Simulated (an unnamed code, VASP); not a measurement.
# BN: VASP beside the unnamed code, part 3 of 3

Aim: how closely do two programs agree when they are given the same cell, functional and k mesh?  Valence electrons are named where the data sets of a main pair hold unlike numbers.

VASP 6.6.1 and the unnamed code.

So far. Step 2 (VASP: band structure, HSE06): The k-mesh is coarse for exact exchange; levels may shift by about 0.1 eV on a finer one. The PAW data sets were made with PBE, which is usual practice but a small mismatch for other functionals. Step 4 (Differences): Among the levels compared at these points, filled levels agree within 10 meV and empty ones within 20 meV.

### 6. VASP: band structure, PBE0

Level of this step: PBE0; plane waves and PAW (B, N) (VASP).

The same cell, functional, mesh and smearing now go to VASP, with its own data sets.

The run reads the wave functions of an earlier VASP run, which isn't shown here.

Contents of INCAR:

```
SYSTEM = BN
PREC = Accurate
ENCUT = 520
EDIFF = 1E-06
NELM = 100
ISMEAR = 0
SIGMA = 0.02
LREAL = .FALSE.
ALGO = Normal
LHFCALC = .TRUE.
AEXX = 0.25
GGA = PE
LASPH = .TRUE.
NBANDS = 14
PRECFOCK = Fast
HFRCUT = -1
LORBIT = 11
LWAVE = .FALSE.
LCHARG = .FALSE.
KPAR = 8
```

Contents of POSCAR:

```
BN
1.0
    2.5039900000      0.0000000000      0.0000000000
   -1.2519950000      2.1685189508      0.0000000000
    0.0000000000      0.0000000000      6.6612000000
B N
2 2
Direct
    0.3333333333      0.6666666667      0.2500000000
    0.6666666667      0.3333333333      0.7500000000
    0.3333333333      0.6666666667      0.7500000000
    0.6666666667      0.3333333333      0.2500000000
```

Contents of KPOINTS:

```
Automatic mesh
0
Gamma
6 6 2
0 0 0
```

Contents of KPOINTS_OPT:

```
Line mode
6
Line-mode
Reciprocal
  0.00000000   0.00000000   0.00000000 GAMMA
  0.50000000   0.00000000   0.00000000 M

  0.50000000   0.00000000   0.00000000 M
  0.33333333   0.33333333   0.00000000 K

  0.33333333   0.33333333   0.00000000 K
  0.00000000   0.00000000   0.00000000 GAMMA

  0.00000000   0.00000000   0.00000000 GAMMA
  0.00000000   0.00000000   0.50000000 A

  0.00000000   0.00000000   0.50000000 A
  0.50000000   0.00000000   0.50000000 L

  0.50000000   0.00000000   0.50000000 L
  0.33333333   0.33333333   0.50000000 H

  0.33333333   0.33333333   0.50000000 H
  0.00000000   0.00000000   0.50000000 A

  0.50000000   0.00000000   0.50000000 L
  0.50000000   0.00000000   0.00000000 M

  0.33333333   0.33333333   0.00000000 K
  0.33333333   0.33333333   0.50000000 H
```

PAW data sets: B and N (PBE family, release 64).

Run with:

```sh
$ mpirun -np 8 vasp_std
```

Numbers of over 12 decimals in the logs are rounded to 6 here.

The log of the run:

```text
[banner, memory and clock lines left out]
running    8 mpi-ranks, on    1 nodes
[...]
[... a notice as in an earlier step ...]

 LDA part: xc-table for (Slater+PW92), standard interpolation
 found WAVECAR, reading the header
 POSCAR, INCAR and KPOINTS ok, starting setup
[...]
HFRCUT set to (new)   8.534879
 reading WAVECAR
 the WAVECAR file was read successfully
 initial charge from wavefunction
 entering main loop
       N       E                     dE             d eps       ncg     rms          rms(c)
DAV:   1    -0.426724339669E+02   -0.42672E+02   -0.37270E-01   428   0.618E+00    0.660E-01
DAV:   2    -0.426776988160E+02   -0.52648E-02   -0.97121E-03   458   0.773E-01    0.456E-01
DAV:   3    -0.426761975189E+02    0.15013E-02   -0.13924E-03   458   0.294E-01    0.266E-01
DAV:   4    -0.426758723310E+02    0.32519E-03   -0.49434E-04   440   0.171E-01    0.157E-01
DAV:   5    -0.426757917620E+02    0.80569E-04   -0.74300E-05   440   0.723E-02    0.907E-02
[...]
DAV:   8    -0.426757534017E+02    0.20788E-05   -0.11555E-06   232   0.113E-02    0.148E-02
DAV:   9    -0.426757527940E+02    0.60770E-06   -0.42429E-07   214   0.730E-03
   1 F= -.42675753E+02 E0= -.42675753E+02  d E =-.579566E-21
 Start KPOINTS_OPT (optional k-point list driver)
k-point batch [1-14\54]
       N       E                     dE             ncg
DAV:   1    -0.145815735743E+03   -0.91534E+04      392
DAV:   2    -0.141685065132E+04   -0.12710E+04      522
DAV:   3    -0.152075492113E+04   -0.10390E+03      458
DAV:   4    -0.152215424341E+04   -0.13993E+01      494
DAV:   5    -0.152216934291E+04   -0.15100E-01      506
DAV:   6    -0.152216951770E+04   -0.17478E-03      494
DAV:   7    -0.152216952091E+04   -0.32169E-05      392
DAV:   8    -0.152216952102E+04   -0.10840E-06      364
[...]
k-point batch [43-54\54]
       N       E                     dE             ncg
DAV:   1    -0.119794612283E+03   -0.10112E+05      336
DAV:   2    -0.108163448495E+04   -0.96184E+03      432
DAV:   3    -0.114388496814E+04   -0.62250E+02      408
DAV:   4    -0.114467232103E+04   -0.78735E+00      420
DAV:   5    -0.114467847274E+04   -0.61517E-02      414
DAV:   6    -0.114467851934E+04   -0.46602E-04      408
DAV:   7    -0.114467851980E+04   -0.45377E-06      306
```

OUTCAR, selected parts (step 6):

```text
 POSITION                                       TOTAL-FORCE (eV/Angst)
 -----------------------------------------------------------------------------------
     -0.00000      1.44568      1.66530        -0.000000     -0.000000     -0.000000
      1.25200      0.72284      4.99590        -0.000000      0.000000      0.000000
     -0.00000      1.44568      4.99590        -0.000000      0.000000     -0.000000
      1.25200      0.72284      1.66530         0.000000     -0.000000      0.000000
 -----------------------------------------------------------------------------------
    total drift:                               -0.000000     -0.000000      0.000000

  FREE ENERGIE OF THE ION-ELECTRON SYSTEM (eV)
  ---------------------------------------------------
  free  energy   TOTEN  =       -42.6757527940 eV

  energy  without entropy=      -42.6757527940  energy(sigma->0) =      -42.67575279

[... 2 parts as in an earlier step ...]

[... 1 further part left out ...]
[key lines of the parts left out:]
E-fermi :   1.1759
```

The k-mesh is coarse for unscreened exact exchange, which converges slowly with it.

### 7. Comparison

Both answers:

```tsv
quantity	unnamed code	VASP	difference
gap over the path points (eV)	6.312	6.310	+0.002
```

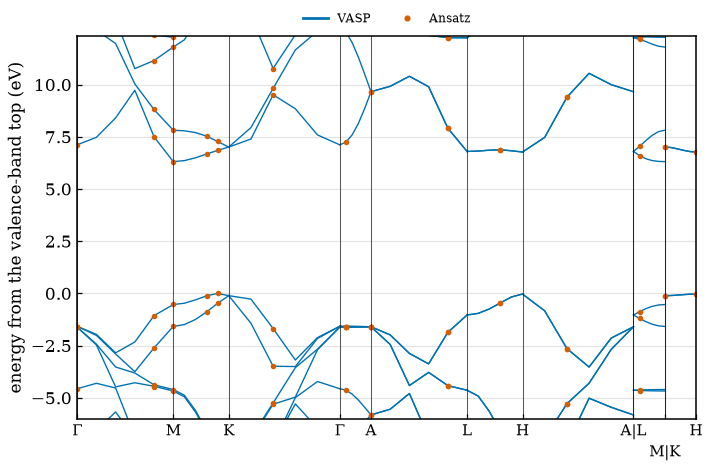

Bands from VASP (lines) and levels from the unnamed code (dots). Dots without a line are higher empty bands that the VASP plot leaves out.

Levels at points of the path, from each program's valence-band top (eV; 4 filled, then empty):

```tsv
k (reciprocal lattice)	unnamed code	VASP
0.000 0.000 0.000	-1.63 -1.63 -1.59 -1.59 7.10 12.72 14.06	-1.62 -1.62 -1.58 -1.58 7.12 12.71 14.04
0.400 0.000 0.000	-4.46 -4.39 -2.61 -1.06 7.50 8.81 11.15	-4.45 -4.38 -2.61 -1.06 7.50 8.80 11.15
0.500 0.000 0.000	-4.68 -4.61 -1.58 -0.53 6.31 7.82 11.80	-4.67 -4.60 -1.58 -0.53 6.31 7.81 11.80
0.400 0.200 0.000	-6.65 -6.57 -0.90 -0.12 6.68 7.54 14.06	-6.64 -6.56 -0.89 -0.12 6.67 7.53 14.07
0.367 0.267 0.000	-7.56 -7.49 -0.47 0.00 6.85 7.28 13.08	-7.55 -7.49 -0.47 0.00 6.85 7.27 13.08
0.200 0.200 0.000	-5.32 -5.26 -3.49 -1.68 9.52 9.82 10.76	-5.31 -5.25 -3.49 -1.68 9.51 9.82 10.77
0.000 0.000 0.100	-1.63 -1.63 -1.59 -1.59 7.23 12.52 14.06	-1.62 -1.62 -1.58 -1.58 7.24 12.52 14.05
0.000 0.000 0.500	-1.61 -1.61 -1.61 -1.61 9.65 9.65 14.13	-1.60 -1.60 -1.60 -1.60 9.66 9.66 14.11
0.400 0.000 0.500	-4.43 -4.43 -1.86 -1.86 7.91 7.91 12.25	-4.42 -4.42 -1.87 -1.87 7.91 7.91 12.25
0.400 0.200 0.500	-6.61 -6.61 -0.46 -0.46 6.88 6.88 14.72	-6.60 -6.60 -0.46 -0.46 6.88 6.88 14.72
```

Among the levels compared at these points, filled levels agree within 11 meV and empty ones within 18 meV.

### 8. Outcome

- largest difference of a filled level at the path points (band structure, HSE06): 9.7 meV
- largest difference of a filled level at the path points (band structure, PBE0): 11 meV

**Reading.** The largest difference of a filled level at the path points is 11 meV (band structure, PBE0), within the 80 meV picked in this series as the mark of a large difference. Such differences can come from data sets, numerical settings and the points named under the comparisons, not from the functional's error against experiment.

[Lines on the potential files, build, host, timing and source positions are cut from VASP's logs without a mark.]

[Logs are printed without paths, hosts, clocks, repeated set-up lines and the standing remarks that a program may print on its own settings, such as how far it seeks lower states.]

[Hosts, paths, dates, database ids (printed as entryN), source tags and the programs' standing remarks are cut or masked in the printed files.]
